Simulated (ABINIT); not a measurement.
# TaAlO4 (Cmmm): RPA correlation energy against the basis

Aim: the RPA correlation energy of TaAlO4 (Cmmm) as bands and response cutoff rise.

Main program and level: ABINIT 10.8.3; LDA and many-body steps on it, plane waves.

## (1) The structure

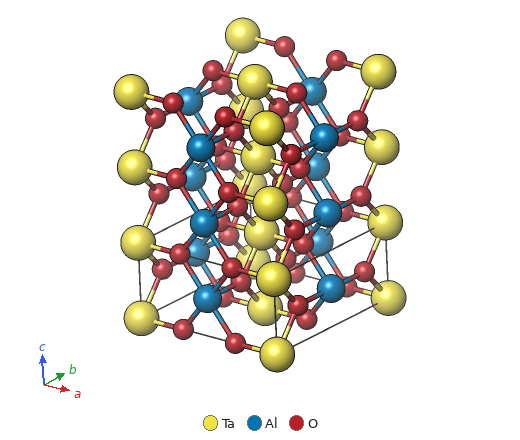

The starting structure, seen from a free direction (tantalum yellow, aluminium blue, oxygen red). 1×1×3 cells are drawn. This picture shows the conventional cell, with its axes. Some periodic images of atoms are drawn too.

The cell and positions are those that the Materials Project relaxed with its own functionals (PBE, PBE+U or r2SCAN), kept fixed. Spin-orbit coupling is left out unless a step names it.

## (2) Empty states on the mesh, 2×2×4 mesh, 218 bands

This step: ABINIT 10.8.3; DFT, LDA, plane waves, norm-conserving pseudopotentials.

The sums over transitions need many empty states on a uniform mesh; this step solves for them.

The input, run.abi:

```
acell 3*1.0 Angstrom
rprim 
  3.224356000000 -3.279989000000 0.000000000000
  3.224356000000 3.279989000000 0.000000000000
  0.000000000000 0.000000000000 3.013948000000
ntypat 3
znucl 73 13 8
natom 6
typat 1 2 3 3 3 3
xred 
  0.000000000000 0.000000000000 0.000000000000
  0.500000000000 0.500000000000 0.500000000000
  0.691802000000 0.691802000000 0.000000000000
  0.798437000000 0.201563000000 0.500000000000
  0.201563000000 0.798437000000 0.500000000000
  0.308198000000 0.308198000000 0.000000000000
pp_dirpath "pseudos"
pseudos "Ta.upf, Al.upf, O.upf"
ecut 36
ngkpt 2 2 4
nshiftk 1
shiftk 0 0 0
kptopt 1
chksymbreak 0
irdden 1
istwfk *1
nband 218
prtvol 0
optdriver 6
gwr_task "HDIAGO"
paral_kgb 0
occopt 1
indata_prefix "in"
outdata_prefix "out"
tmpdata_prefix "tmp"
```

On the command line:

```bash
> OMP_NUM_THREADS=1 mpirun -n 4 abinit run.abi > log
```

The log of the run:

```text
.Version 10.8.3 of ABINIT. v10.8.2 released Aug 2026.

 Symmetries : space group Cm m m (# 65); Bravais oC (1-face-center ortho.)
[... echo of the input left out ...]
== DATASET  1 ==================================================================
-   mpi_nproc: 4, omp_nthreads: 1 (-1 if OMP is not activated)

--- !DatasetInfo
iteration_state: {dtset: 1, }
dimensions: {natom: 6, nkpt: 9, mband: 218, nsppol: 1, nspinor: 1, nspden: 1, mpw: 4468, }
cutoff_energies: {ecut:  36.0, pawecutdg:  -1.0, }
electrons: {nelect:   4.00000000E+01, charge:   0.00000000E+00, occopt:   1.00000000E+00, tsmear:   1.00000000E-02, }

.Using double precision arithmetic; gwpc =  8

- Reading GS density from: in_DEN

--- Pseudopotential description ------------------------------------------------
- Ta Generated using ONCVPSP code by D. R. Hamann
- 73.00000  13.00000  180309                  znucl, zion, pspdat
12 -1012 3 -1 1432                            pspcod,pspxc,lmax,lloc,mmax
     nproj     2     2     2     2
  pspatm : epsatm=   21.65286212
         --- l  ekb(1:nproj) -->
             0   11.831622    1.485322
             1    5.658098    0.820586
             2    1.819325    0.225059
[...]
pspatm: atomic psp has been read  and splines computed

- Al Generated using ONCVPSP code by D. R. Hamann
- 13.00000   3.00000  180309                  znucl, zion, pspdat
12 -1012 2 -1 1854                            pspcod,pspxc,lmax,lloc,mmax
     nproj     2     2     2     0
  pspatm : epsatm=    0.57439143
         --- l  ekb(1:nproj) -->
[...]
pspatm: atomic psp has been read  and splines computed

- O Generated using ONCVPSP code by D. R. Hamann
-  8.00000   6.00000  201201                  znucl, zion, pspdat
12 -1012 2 -1 926                             pspcod,pspxc,lmax,lloc,mmax
     nproj     2     2     1     0
  pspatm : epsatm=    6.27558587
         --- l  ekb(1:nproj) -->
             0    6.026028    0.816167
             1   -4.798959   -1.172522
             2   -1.033686
 pspatm: atomic psp has been read  and splines computed

   1.89318388E+03                                ecore*ucvol(ha*bohr**3)
--------------------------------------------------------------------------------

 Total charge density [el/Bohr^3]
)     Maximum=    9.5427E-01  at reduced coord.    0.2500    0.8333    0.5000
)     Minimum=    9.2839E-04  at reduced coord.    0.5000    0.5000    0.5000
   Integrated=    4.0000E+01
- WARNING: Using ScaLAPACK for diagonalization, but ELPA library is highly recommended for both efficiency and memory reasons.
- WARNING: Using ScaLAPACK for diagonalization, but ELPA library is highly recommended for both efficiency and memory reasons.
- WARNING: Using ScaLAPACK for diagonalization, but ELPA library is highly recommended for both efficiency and memory reasons.

 === KS gaps after direct diagonalization ===
 Direct band gap semiconductor
 Fundamental gap:     1.715 (eV)
   VBM:     5.606 (eV) at k: [ 0.0000E+00,  0.0000E+00,  0.0000E+00]
   CBM:     7.321 (eV) at k: [ 0.0000E+00,  0.0000E+00,  0.0000E+00]
 Direct gap:         1.715 (eV) at k: [ 0.0000E+00,  0.0000E+00,  0.0000E+00]

== END DATASET(S) ==============================================================
================================================================================

 -outvars: echo values of variables after computation  --------
           etotal      0.0000000000E+00
            nband         218
             nkpt           9
          spgroup          65
 [... the other variables as echoed above ...]

 Calculation completed.
```

The job ended after 4.5 min (4 MPI ranks of Arm Neoverse N1, shared host; peak memory 4.5 GiB).

This step gave:

```yaml
gap: 1.715 eV
k_of_the_valence_top: 0, 0, 0
k_of_the_conduction_bottom: 0, 0, 0
least_direct_gap: 1.715 eV
k_points_computed: 9
lowest_point_of_the_top_converged_band_above_the_valence_top: 107.7298 eV
```

On this mesh the gap is 1.715 eV.

The density comes from a self-consistent run that is not shown.

## (3) RPA energy: 2×2×4 mesh, 51 bands, screening to 43.5 eV

The RPA dielectric matrix is built and inverted for each q.

This step: RPA screening on LDA, plane waves, norm-conserving pseudopotentials.

Changes to run.abi since step 2:

```diff
@@ -24,10 +24,15 @@
 chksymbreak 0
-irdden 1
 istwfk *1
-nband 218
-prtvol 0
-optdriver 6
-gwr_task "HDIAGO"
-paral_kgb 0
 occopt 1
+irdwfk 1
+optdriver 3
+nband 51
+ecuteps 1.6
+inclvkb 2
+awtr 1
+symchi 1
+gwcalctyp 1
+nfreqre 0
+nfreqim 8
+gwrpacorr 1
 indata_prefix "in"
```

The log of the run:

```text
.Version 10.8.3 of ABINIT. v10.8.2 released Aug 2026.

 Symmetries : space group Cm m m (# 65); Bravais oC (1-face-center ortho.)
[... echo of the input left out ...]
== DATASET  1 ==================================================================
-   mpi_nproc: 4, omp_nthreads: 1 (-1 if OMP is not activated)

--- !DatasetInfo
iteration_state: {dtset: 1, }
dimensions: {natom: 6, nkpt: 9, mband: 51, nsppol: 1, nspinor: 1, nspden: 1, mpw: 4468, }
cutoff_energies: {ecut:  36.0, pawecutdg:  -1.0, }
electrons: {nelect:   4.00000000E+01, charge:   0.00000000E+00, occopt:   1.00000000E+00, tsmear:   1.00000000E-02, }

 SCREENING: Calculation of the susceptibility and dielectric matrices

 Based on a program developped by R.W. Godby, V. Olevano, G. Onida, and L. Reining.
 Incorporated in ABINIT by V. Olevano, G.-M. Rignanese, and M. Torrent.
.Using double precision arithmetic ; gwpc =  8

[... cell and pseudopotentials left out ...]
--------------------------------------------------------------------------------

 ==== K-mesh for the wavefunctions ====
 Number of points in the irreducible wedge :     9
[... list of points left out ...]
 Together with  8 symmetry operations and time-reversal symmetry
 yields    16 points in the full Brillouin Zone.

 ==== Q-mesh for the screening function ====
 Number of points in the irreducible wedge :     9
[... list of points left out ...]
 Together with  8 symmetry operations and time-reversal symmetry
 yields    16 points in the full Brillouin Zone.

 setmesh: FFT mesh size selected  =    27x   27x   20
          total number of points  =        14580

 vcoul_init : cutoff-mode = AUXILIARY_FUNCTION
 q-points for optical limit:   1
     1)      0.000010    0.000020    0.000030

- screening: taking advantage of time-reversal symmetry
- Maximum band index for partially occupied states nbvw = 20
- Remaining bands to be divided among processors   nbcw = 31
- Number of bands treated by each node ~7

 Number of electrons calculated from density =   40.0000; Expected =   40.0000
 average of density, n =  0.092978
 r_s =    1.3693
 omega_plasma =   29.4135 [eV]

 calculating chi0 at frequencies [eV] :
  1    0.000000E+00    0.000000E+00
  2    0.000000E+00    1.343289E+03
  3    0.000000E+00    2.404413E+02
[...]
8    0.000000E+00    3.079585E+00
  9    0.000000E+00    5.512287E-01

--------------------------------------------------------------------------------
  q-point number  1        q = ( 0.000000, 0.000000, 0.000000) [r.l.u.]
--------------------------------------------------------------------------------
[... chi0 elements left out ...]
  [... further frequencies ...]

 For q-point:  0.000010 0.000020 0.000030
  dielectric constant =   5.5560
  dielectric constant without local fields =   5.8239

  Average fulfillment of the sum rule on Im[epsilon] for q-point    1 :     40.04  [%]
[... wings left out ...]
  q-point number  2        q = ( 0.500000, 0.000000, 0.000000) [r.l.u.]
--------------------------------------------------------------------------------
[... chi0 elements left out ...]
  [... further frequencies ...]

  Average fulfillment of the sum rule on Im[epsilon] for q-point    2 :     53.15  [%]

 [... 7 further q-points ...]
```

The job ended after 19 s (4 MPI ranks; peak memory 0.73 GiB).

Numbers from this step:

```
ε∞ with local fields, on this mesh, along the program's q direction : 5.556
the same without local fields                                       : 5.824
plasma frequency                                                    : 29.41 eV
plane waves in the screening matrix                                 : 39
RPA correlation energy                                              : -14.98 eV
```

Local fields lower ε∞ by 5 %. On a Γ-centred mesh this coarse the value itself is usually too large, while a short band sum pulls it down.

## (4) RPA energy: 2×2×4 mesh, 87 bands, screening to 70.7 eV

Changes to run.abi since step 3:

```diff
@@ -28,4 +28,4 @@
 optdriver 3
-nband 51
-ecuteps 1.6
+nband 87
+ecuteps 2.6
 inclvkb 2
```

The log of the run:

```text
.Version 10.8.3 of ABINIT. v10.8.2 released Aug 2026.

 Symmetries : space group Cm m m (# 65); Bravais oC (1-face-center ortho.)
[... echo of the input left out ...]
== DATASET  1 ==================================================================
-   mpi_nproc: 4, omp_nthreads: 1 (-1 if OMP is not activated)

--- !DatasetInfo
iteration_state: {dtset: 1, }
dimensions: {natom: 6, nkpt: 9, mband: 87, nsppol: 1, nspinor: 1, nspden: 1, mpw: 4468, }
cutoff_energies: {ecut:  36.0, pawecutdg:  -1.0, }
electrons: {nelect:   4.00000000E+01, charge:   0.00000000E+00, occopt:   1.00000000E+00, tsmear:   1.00000000E-02, }

 SCREENING: Calculation of the susceptibility and dielectric matrices

 Based on a program developped by R.W. Godby, V. Olevano, G. Onida, and L. Reining.
 Incorporated in ABINIT by V. Olevano, G.-M. Rignanese, and M. Torrent.
.Using double precision arithmetic ; gwpc =  8

[... cell and pseudopotentials left out ...]
--------------------------------------------------------------------------------

 ==== K-mesh for the wavefunctions ====
 Number of points in the irreducible wedge :     9
[...]
- Number of bands treated by each node ~16

 Number of electrons calculated from density =   40.0000; Expected =   40.0000
 average of density, n =  0.092978
 r_s =    1.3693
 omega_plasma =   29.4135 [eV]

 calculating chi0 at frequencies [eV] :
  1    0.000000E+00    0.000000E+00
  2    0.000000E+00    1.343289E+03
  3    0.000000E+00    2.404413E+02
[...]
8    0.000000E+00    3.079585E+00
  9    0.000000E+00    5.512287E-01

--------------------------------------------------------------------------------
  q-point number  1        q = ( 0.000000, 0.000000, 0.000000) [r.l.u.]
--------------------------------------------------------------------------------
[... chi0 elements left out ...]
  [... further frequencies ...]

 For q-point:  0.000010 0.000020 0.000030
  dielectric constant =   5.5611
  dielectric constant without local fields =   5.8815

  Average fulfillment of the sum rule on Im[epsilon] for q-point    1 :     60.82  [%]
[... wings left out ...]
  q-point number  2        q = ( 0.500000, 0.000000, 0.000000) [r.l.u.]
--------------------------------------------------------------------------------
[... chi0 elements left out ...]
  [... further frequencies ...]

  Average fulfillment of the sum rule on Im[epsilon] for q-point    2 :     70.15  [%]

 [... 7 further q-points ...]
```

Elapsed: 38 s, on 4 MPI ranks; peak memory 0.87 GiB.

This step gave:

```
ε∞ with local fields, on this mesh, along the program's q direction : 5.561
the same without local fields                                       : 5.881
plasma frequency                                                    : 29.41 eV
plane waves in the screening matrix                                 : 77
RPA correlation energy                                              : -26.05 eV
```

## (5) RPA energy: 2×2×4 mesh, 143 bands, screening to 108.8 eV

Changes to run.abi since step 4:

```diff
@@ -28,4 +28,4 @@
 optdriver 3
-nband 87
-ecuteps 2.6
+nband 143
+ecuteps 4
 inclvkb 2
```

The log of the run:

```text
.Version 10.8.3 of ABINIT. v10.8.2 released Aug 2026.

 Symmetries : space group Cm m m (# 65); Bravais oC (1-face-center ortho.)
[... echo of the input left out ...]
== DATASET  1 ==================================================================
-   mpi_nproc: 4, omp_nthreads: 1 (-1 if OMP is not activated)

--- !DatasetInfo
iteration_state: {dtset: 1, }
dimensions: {natom: 6, nkpt: 9, mband: 143, nsppol: 1, nspinor: 1, nspden: 1, mpw: 4468, }
cutoff_energies: {ecut:  36.0, pawecutdg:  -1.0, }
[...]
[... chi0 elements left out ...]
  [... further frequencies ...]

 For q-point:  0.000010 0.000020 0.000030
  dielectric constant =   5.4895
  dielectric constant without local fields =   5.8970

  Average fulfillment of the sum rule on Im[epsilon] for q-point    1 :     73.98  [%]
[... wings left out ...]
  q-point number  2        q = ( 0.500000, 0.000000, 0.000000) [r.l.u.]
--------------------------------------------------------------------------------
[... chi0 elements left out ...]
  [... further frequencies ...]

  Average fulfillment of the sum rule on Im[epsilon] for q-point    2 :     80.63  [%]

 [... 7 further q-points ...]
```

Elapsed: 1.9 min, on 4 MPI ranks; peak memory 1.2 GiB.

This step gave:

```
ε∞ with local fields, on this mesh, along the program's q direction : 5.489
the same without local fields                                       : 5.897
plasma frequency                                                    : 29.41 eV
plane waves in the screening matrix                                 : 169
RPA correlation energy                                              : -37.99 eV
```

## (6) RPA energy: 2×2×4 mesh, 210 bands, screening to 144.2 eV

Changes to run.abi since step 5:

```diff
@@ -28,4 +28,4 @@
 optdriver 3
-nband 143
-ecuteps 4
+nband 210
+ecuteps 5.3
 inclvkb 2
```

The log of the run:

```text
.Version 10.8.3 of ABINIT. v10.8.2 released Aug 2026.

 Symmetries : space group Cm m m (# 65); Bravais oC (1-face-center ortho.)
[... echo of the input left out ...]
== DATASET  1 ==================================================================
-   mpi_nproc: 4, omp_nthreads: 1 (-1 if OMP is not activated)

--- !DatasetInfo
iteration_state: {dtset: 1, }
dimensions: {natom: 6, nkpt: 9, mband: 210, nsppol: 1, nspinor: 1, nspden: 1, mpw: 4468, }
cutoff_energies: {ecut:  36.0, pawecutdg:  -1.0, }
[...]
[... chi0 elements left out ...]
  [... further frequencies ...]

 For q-point:  0.000010 0.000020 0.000030
  dielectric constant =   5.4760
  dielectric constant without local fields =   5.9008

  Average fulfillment of the sum rule on Im[epsilon] for q-point    1 :     82.25  [%]
[... wings left out ...]
  q-point number  2        q = ( 0.500000, 0.000000, 0.000000) [r.l.u.]
--------------------------------------------------------------------------------
[... chi0 elements left out ...]
  [... further frequencies ...]

  Average fulfillment of the sum rule on Im[epsilon] for q-point    2 :     87.15  [%]

 [... 7 further q-points ...]
```

The job ended after 4 min (4 MPI ranks; peak memory 1.8 GiB; 16 min of CPU time).

Numbers from this step:

```
ε∞ with local fields, on this mesh, along the program's q direction : 5.476
the same without local fields                                       : 5.901
plasma frequency                                                    : 29.41 eV
plane waves in the screening matrix                                 : 261
RPA correlation energy                                              : -45.23 eV
```

## (7) RPA energy: 2×2×4 mesh, 87 bands, screening to 136.1 eV, 14 frequencies

Changes to run.abi since step 6:

```diff
@@ -28,4 +28,4 @@
 optdriver 3
-nband 210
-ecuteps 5.3
+nband 87
+ecuteps 5
 inclvkb 2
@@ -35,3 +35,3 @@
 nfreqre 0
-nfreqim 8
+nfreqim 14
 gwrpacorr 1
```

The log of the run:

```text
.Version 10.8.3 of ABINIT. v10.8.2 released Aug 2026.

 Symmetries : space group Cm m m (# 65); Bravais oC (1-face-center ortho.)
[... echo of the input left out ...]
== DATASET  1 ==================================================================
-   mpi_nproc: 4, omp_nthreads: 1 (-1 if OMP is not activated)

--- !DatasetInfo
iteration_state: {dtset: 1, }
dimensions: {natom: 6, nkpt: 9, mband: 87, nsppol: 1, nspinor: 1, nspden: 1, mpw: 4468, }
cutoff_energies: {ecut:  36.0, pawecutdg:  -1.0, }
[...]
[... chi0 elements left out ...]
  [... further frequencies ...]

 For q-point:  0.000010 0.000020 0.000030
  dielectric constant =   5.4715
  dielectric constant without local fields =   5.8815

  Average fulfillment of the sum rule on Im[epsilon] for q-point    1 :     56.79  [%]
[... wings left out ...]
  q-point number  2        q = ( 0.500000, 0.000000, 0.000000) [r.l.u.]
--------------------------------------------------------------------------------
[... chi0 elements left out ...]
  [... further frequencies ...]

  Average fulfillment of the sum rule on Im[epsilon] for q-point    2 :     67.40  [%]

 [... 7 further q-points ...]
```

It took 95 s on 4 MPI ranks; peak memory 1 GiB.

This step gave:

```
ε∞ with local fields, on this mesh, along the program's q direction : 5.471
the same without local fields                                       : 5.881
plasma frequency                                                    : 29.41 eV
plane waves in the screening matrix                                 : 217
RPA correlation energy                                              : -32.23 eV
```

## (8) The rungs together

Times are wall times on 4 MPI ranks of Arm Neoverse N1, shared host, good to a factor of about two.

| bands | cutoff (eV) | plane waves | frequencies | E_c (eV/atom) | time |
| --- | --- | --- | --- | --- | --- |
| 51 | 43.5 | 39 | 8 | -2.496 | 19 s |
| 87 | 70.7 | 77 | 8 | -4.341 | 38 s |
| 143 | 108.8 | 169 | 8 | -6.332 | 1.9 min |
| 210 | 144.2 | 261 | 8 | -7.538 | 4 min |
| 87 | 136.1 | 217 | 14 | -5.371 | 95 s |

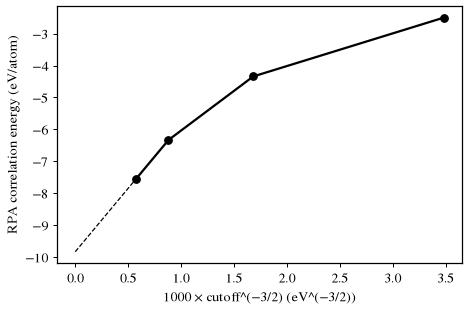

Correlation energy against the cutoff to the power −3/2; dashed, the line to the limit.

## (9) Outcome

```
2×2×4 mesh, 51 bands, screening to 43.5 eV   : -2.496 eV/atom
2×2×4 mesh, 87 bands, screening to 70.7 eV   : -4.341 eV/atom
2×2×4 mesh, 143 bands, screening to 108.8 eV : -6.332 eV/atom
2×2×4 mesh, 210 bands, screening to 144.2 eV : -7.538 eV/atom
limit by the two highest rungs               : -9.83 eV/atom
```

In words: Rows off the diagonal of bands and cutoff are checks and stay out of the ladder. The energy is still falling: −1.206 eV/atom over the last rung. A line in cutoff^(−3/2) puts the limit near -9.83 eV/atom, 30 % beyond the top rung; the pair below gives -8.52, so the estimate is rough. The value holds the valence electrons of these pseudopotentials alone, on one mesh; differences between structures converge far faster than the total.

[Paths, hosts, dates, memory and timing lines, banners, echoed tables and standing remarks are left out of the program output.]

[Logs are printed without paths, hosts, clocks, repeated set-up lines and the standing remarks that a program may print on its own settings, such as how far it seeks lower states.]

[Runs of the session that timed out or met a known fault of the program may be left out.]

[Hosts, paths, dates, database ids (printed as entryN), source tags and the programs' standing remarks are cut or masked in the printed files.]

[G0W0 gaps are taken among the corrected bands and points alone; a level outside them can change the order at an edge.]

[Where the unnamed code stands beside ABINIT at settings called matched, ABINIT's density can come from a denser mesh and the files from another edition; pairs whose starting gaps differed by over 0.03 eV were left out, so agreement reads better than it is.]
